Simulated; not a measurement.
# Atoms in Sb

Sb, tetragonal, space group I4/mmm (No. 139), with a = 3.138 Å and c = 5.373 Å. Cell and atoms were relaxed with PBEsol.

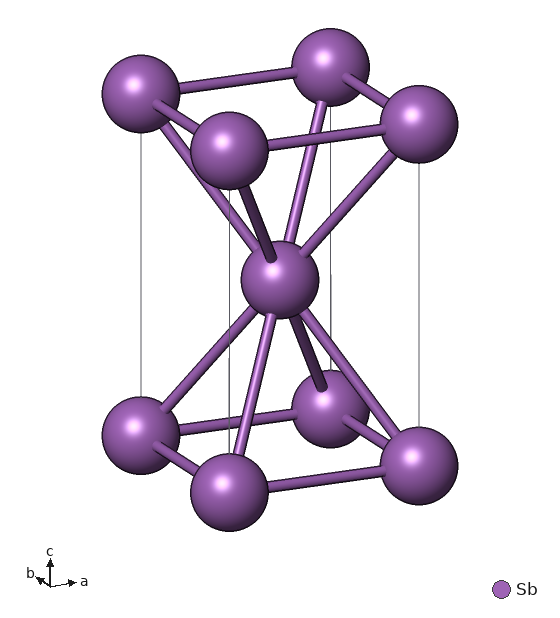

Each Sb has twelve Sb neighbours, four at 3.14 Å and eight at 3.48 Å, at the corners of a distorted cuboctahedron. The bonds link all atoms into one three-dimensional net.

With 2 formula units in a cell of 52.9 Å³ the density is 7.64 g/cm³. This is not the usual form of Sb, which has the space group R3̄m.

The run (cell relaxation, PBEsol, Sb, 1 atom, k-mesh 18×18×18, cutoff 1088.5 eV) took 57 s on 4 threads of Arm Neoverse V2, shared host.
